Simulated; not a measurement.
**CHP (singlet): correlated methods under varied settings at distance C1–H3 = 2.313 Å**

What do other methods and options give for CHP (singlet) at this geometry, and how long do they take?

Method: the settings change from run to run; program: unnamed code, Gaussian basis.

17 further runs of the same task are left out: 14 that didn't finish, 3 set aside as unsound or not needed. Runs told in other sessions of the task aren't counted.

## (1) The geometry

The geometry derives from a PBE0/def2-TZVP stationary point (not a proven minimum). One bond is set to the value named and the two fragments are kept rigid.

3 atoms, charge 0, spin multiplicity 1.

Atoms are counted from 1 here; the program's logs count them from 0.

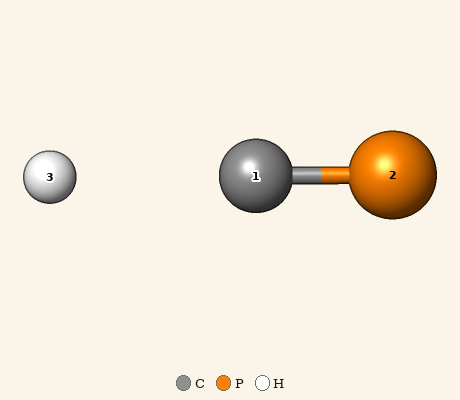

The structure; carbon grey, phosphorus orange, hydrogen white; atoms are numbered from 1 in the order of the file.

As a file:

```xyz
3

C     0.00000    0.00000   -0.26080
P     0.00000    0.00000   -1.79140
H     0.00000    0.00000    2.05220
```

## (2) CCSDT on RHF/6-31G

File in.yaml:

```yaml
crystal:
  periodic: [false, false, false]
  atoms:
    - {symbol: C, position_ang: [0.000000, 0.000000, -0.260800]}
    - {symbol: P, position_ang: [0.000000, 0.000000, -1.791400]}
    - {symbol: H, position_ang: [0.000000, 0.000000, 2.052200]}
basis:
  gaussian: {orbitals: 6-31G}
magnetization: {spin_polarized: false}
correlation: {method: ccsdt, electrons: outside_noble_gas, diis_vectors: 12}
output: {forces: true}
```

Started as:

```console
$ dft run in.yaml --threads 1 --pin off --events-out ev --progress --plain --max-ram 2393MiB
```

The log of the run, shortened:

```text
Functional definition: HF
  name "HF"
  cite "Fock, Z. Phys. 61, 126 (1930) doi:10.1007/BF01340294"
  parent pbe
[...]
503 factors; integrals over basis functions are off by at most 3.8e-8 eV
[...]
mean field -10308.14194514 eV, -378.8172293742 hartree, gradient 2.7e-6 eV, S^2 0.000000; 0 other end points of the search recorded, 0 dependent functions left out; unrestricted orbitals would lower it
[...]
unrestricted determinant -10310.87352335 eV, -378.9176130222 hartree, S^2 1.7547
6 core orbitals not correlated: weight in the atoms' cores, before any rotation towards them, 1.000 or more for the frozen orbitals, at most 0.000 for the correlated occupied ones
reference -10308.14194514 eV, -378.8172293742 hartree; 5, 5 occupied and 13, 13 virtual orbitals, 503 factors
second order -5.94736913 eV of doubles, -0.00000000 eV of singles
cycle   1  -5.59897203 eV  change    6.7e-2 eV  update   1.6e-1
[...]
cycle  17  -7.05466092 eV  change   -5.0e-7 eV  update   5.8e-7
WARN: these amplitudes may be one of several solutions (largest doubles amplitude 0.43, level shift 0.85 eV)
[...]
Total energy: -10315.19660606 eV, -379.0764833813 hartree
Atom 0 at     0.000000     0.000000    -0.260800 Å, force    -0.000000     0.000000     6.866274 eV/Å
Atom 1 at     0.000000     0.000000    -1.791400 Å, force    -0.000000     0.000000    -5.272572 eV/Å
Atom 2 at     0.000000     0.000000     2.052200 Å, force    -0.000000    -0.000000    -1.593702 eV/Å
Dipole moment:     0.000000    -0.000000     0.022830 e Å
```

It took 1.8 s on 1 thread of Arm Neoverse V1, shared host.

From the report: correlation -7.0547 eV; T1 0.035; largest double amplitude 0.43. The report flags that the cluster equations may have other roots.

## (3) CCSD on UHF/6-31++G**

File in.yaml:

```yaml
crystal:
  periodic: [false, false, false]
  atoms:
    - {symbol: C, position_ang: [0.000000, 0.000000, -0.260800]}
    - {symbol: P, position_ang: [0.000000, 0.000000, -1.791400]}
    - {symbol: H, position_ang: [0.000000, 0.000000, 2.052200]}
basis:
  gaussian: {orbitals: "6-31++G**"}
magnetization: {spin_polarized: true, initial_magnetization: 0}
correlation: {method: ccsd, electrons: valence}
scf: {lower_state_search: off}
output: {forces: true}
```

Launched as before.

The log of the run, shortened:

```text
Functional definition: HF
  name "HF"
  cite "Fock, Z. Phys. 61, 126 (1930) doi:10.1007/BF01340294"
  parent pbe
[...]
420 factors; integrals over basis functions are off by at most 6.8e-4 eV
[...]
mean field -10312.24199314 eV, -378.9679033591 hartree, gradient 6.5e-6 eV, S^2 1.674748; 2 other end points of the search recorded, 0 dependent functions left out
6 core orbitals not correlated: weight in the atoms' cores, before any rotation towards them, 1.000 or more for the frozen orbitals, at most 0.000 for the correlated occupied ones
reference -10312.24199314 eV, -378.9679033591 hartree; 5, 5 occupied and 37, 37 virtual orbitals, 420 factors
second order -4.54402505 eV of doubles, -0.00000000 eV of singles
cycle   1  -4.97302827 eV  change   -4.3e-1 eV  update   1.1e-1
[...]
cycle  19  -6.02451299 eV  change   -5.8e-6 eV  update   1.7e-6
[...]
Total energy: -10318.26650612 eV, -379.1893001278 hartree
Atom 0 at     0.000000     0.000000    -0.260800 Å, force     0.000000     0.000000     3.315567 eV/Å
Atom 1 at     0.000000     0.000000    -1.791400 Å, force    -0.000000     0.000000    -1.962327 eV/Å
Atom 2 at     0.000000     0.000000     2.052200 Å, force    -0.000000    -0.000000    -1.353240 eV/Å
Dipole moment:    -0.000000    -0.000000    -0.085645 e Å
Checks for a lower state left out: starts, cluster_reference, orbital_swaps, neighbouring_geometries, increment
```

Run time: 3.2 s. Hardware: 1 thread of Arm Neoverse V1, shared host.

From the report: ⟨S²⟩ of the determinant 1.675 (pure singlet: 0.00); correlation -6.0245 eV; T1 0.099; largest double amplitude 0.08. The determinant of CCSD (⟨S²⟩ 1.67) is far from a pure spin state, so its energy mixes those of several spin states; that is harmless only where they are near-degenerate.

## (4) BCCD on RHF/def2-mTZVP

File in.yaml:

```yaml
crystal:
  periodic: [false, false, false]
  atoms:
    - {symbol: C, position_ang: [0.000000, 0.000000, -0.260800]}
    - {symbol: P, position_ang: [0.000000, 0.000000, -1.791400]}
    - {symbol: H, position_ang: [0.000000, 0.000000, 2.052200]}
basis:
  gaussian: {orbitals: def2-mTZVP}
magnetization: {spin_polarized: false}
correlation: {method: bccd, electrons: valence}
output: {forces: true}
```

The command is unchanged.

The log of the run, shortened:

```text
Functional definition: HF
  name "HF"
  cite "Fock, Z. Phys. 61, 126 (1930) doi:10.1007/BF01340294"
  parent pbe
[...]
385 factors; integrals over basis functions are off by at most 1.3e-3 eV
[...]
mean field -10310.49892374 eV, -378.9038467401 hartree, gradient 3.5e-6 eV, S^2 0.000000; 0 other end points of the search recorded, 0 dependent functions left out; unrestricted orbitals would lower it
[...]
unrestricted determinant -10313.02176362 eV, -378.9965593958 hartree, S^2 1.6825
6 core orbitals not correlated: weight in the atoms' cores, before any rotation towards them, 1.000 or more for the frozen orbitals, at most 0.000 for the correlated occupied ones
reference -10310.49892374 eV, -378.9038467401 hartree; 5, 5 occupied and 33, 33 virtual orbitals, 385 factors
second order -7.93631976 eV of doubles, -0.00000000 eV of singles
cycle   1  -7.67531984 eV  change    9.5e-2 eV  update   1.5e-1
[...]
cycle  15  -8.63346783 eV  change   -2.0e-6 eV  update   1.2e-6
WARN: the results are in doubt because among natural orbitals full CI differs from the method by -0.126 eV
[...]
Total energy: -10319.13239157 eV, -379.2211208309 hartree
Atom 0 at     0.000000     0.000000    -0.260800 Å, force     0.000000     0.000000     3.554485 eV/Å
Atom 1 at     0.000000     0.000000    -1.791400 Å, force     0.000000     0.000000    -1.496552 eV/Å
Atom 2 at     0.000000     0.000000     2.052200 Å, force     0.000000     0.000000    -2.057932 eV/Å
Dipole moment:    -0.000000     0.000000    -0.023510 e Å
In doubt: among natural orbitals full CI differs from the method by -0.126 eV
```

Run time: 2.2 s. Hardware: 1 thread of Arm Neoverse V1, shared host.

From the report: correlation -8.6335 eV; largest double amplitude 0.36. Mind the lines of doubt at the end of the log.

(Continued in part 2 of 2.)
